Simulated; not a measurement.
Single-point calculation of CH$_{3}$BSi

- system: CH$_{3}$BSi
- method: RKS PBE-D4/def2-TZVPP

The geometry comes from this level: PBE0-D4/def2-TZVP.

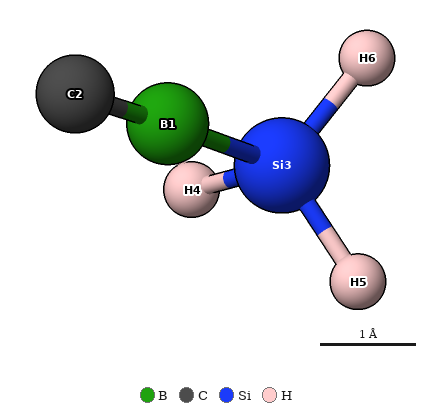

*The structure as given in the input (ball-and-stick view, seen at a tilt; atoms are numbered from 1 in the order of the input).*

Bond lengths as drawn: B–C 1.47 Å, B–Si 1.97 Å and H–Si 1.48 to 1.49 Å.

**Input**
```yaml
crystal:
  periodic: [false, false, false]
  atoms:
    - {symbol: B, position_ang: [0.600650, -1.026781, 0.557833]}
    - {symbol: C, position_ang: [1.160842, -2.262120, 1.118423]}
    - {symbol: Si, position_ang: [-0.249909, 0.556508, -0.250832]}
    - {symbol: H, position_ang: [-1.421709, -0.030092, -0.964177]}
    - {symbol: H, position_ang: [0.635295, 1.236650, -1.229110]}
    - {symbol: H, position_ang: [-0.725167, 1.525834, 0.767872]}
basis:
  gaussian: {orbitals: def2-TZVPP}
hamiltonian: {xc: pbe, dispersion: d4}
```

Launch command:
```bash
dft run in.yaml --threads 2 --pin off --events-out ev --progress --plain --max-ram 4352MiB
```

**The program's output**
```
Functional definition: PBE
  name "PBE"
  cite "Perdew, Burke & Ernzerhof, Phys. Rev. Lett. 77, 3865 (1996) doi:10.1103/PhysRevLett.77.3865"
  parent pbe
  parameter kappa = 0.804
  parameter beta = 0.06672455060314922
  exchange = pbe_x(kappa = kappa, mu = beta*pi^2/3)
  correlation = pbe_c(beta = beta)
814 factors; their error is unknown
mean field evaluation 1: about -9623.5365 eV, gradient 2.9e1 eV
mean field evaluation 2: about -9601.3875 eV, gradient 7.3e1 eV
mean field evaluation 4: about -9626.1512 eV, gradient 7.6e0 eV
mean field evaluation 8: about -9626.3110 eV, gradient 2.4e0 eV
mean field evaluation 16: about -9626.3024 eV, gradient 2.1e-3 eV
mean field evaluation 32: about -9626.3024 eV, gradient 1.1e-3 eV
mean field evaluation 64: about -9624.2908 eV, gradient 3.9e0 eV
mean field -9626.30243704 eV, -353.7600896189 hartree, gradient 3.2e-6 eV, S^2 0.000000; 6 other end points of the search recorded, 0 dependent functions left out
reference -9626.30247824 eV, -353.7600911330 hartree; 14, 14 occupied and 132, 132 virtual orbitals, 814 factors
Total energy: -9626.40398196 eV, -353.7638213261 hartree
```

**Summary**

| quantity | value |
| --- | --- |
| outcome | converged |
| total energy | −9626.4040 eV |
| mean-field energy | −9626.3025 eV |
| dispersion energy | −0.1015 eV |
| SCF solution under orbital rotations | stable |
| hardware | 2 threads of Arm Neoverse V2, 95 GiB of memory available, shared host |
| wall time | 7 s (CPU time 13 s) |
| peak memory | 0.22 GiB |
